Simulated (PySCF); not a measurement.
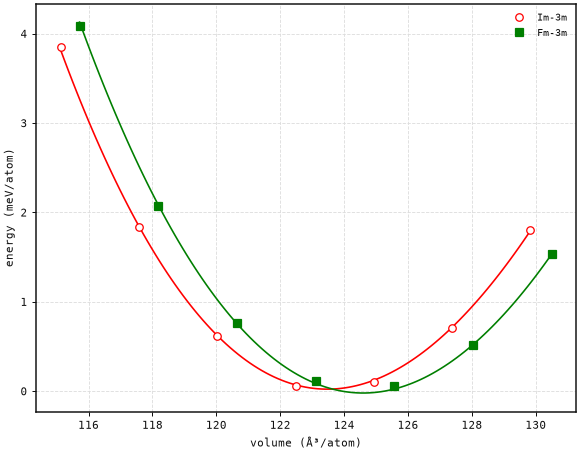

The picture above shows the energy against volume, with one curve for each structure, for Cs. Each energy curve has its own zero, so the curves don't rank the structures.

How it was computed, with PySCF 2.14.0: periodic DFT in Gaussian orbitals, no spin polarisation; energies at scaled volumes of the given cell, shape and fractions fixed, counted from the fit's minimum, third-order Birch-Murnaghan fit. Level: PBE.

- k mesh: 6×6×6
- occupations: Fermi–Dirac
- smearing width: 0.05 eV
- potentials: DZVP MOLOPT SR/GTH PBE
- density cutoff: 50 Ha

### Order the curves by fitted equilibrium volume, smallest first.

Im-3m 123.5, Fm-3m 124.6 Å³/atom.

Of two timed runs behind this, the shorter took 9.9 min of wall time and the longer 17 min, on 2 threads of Arm Neoverse V1 or Intel Xeon at 2.5 GHz (Skylake/Cascade Lake). The hosts were shared with other jobs.
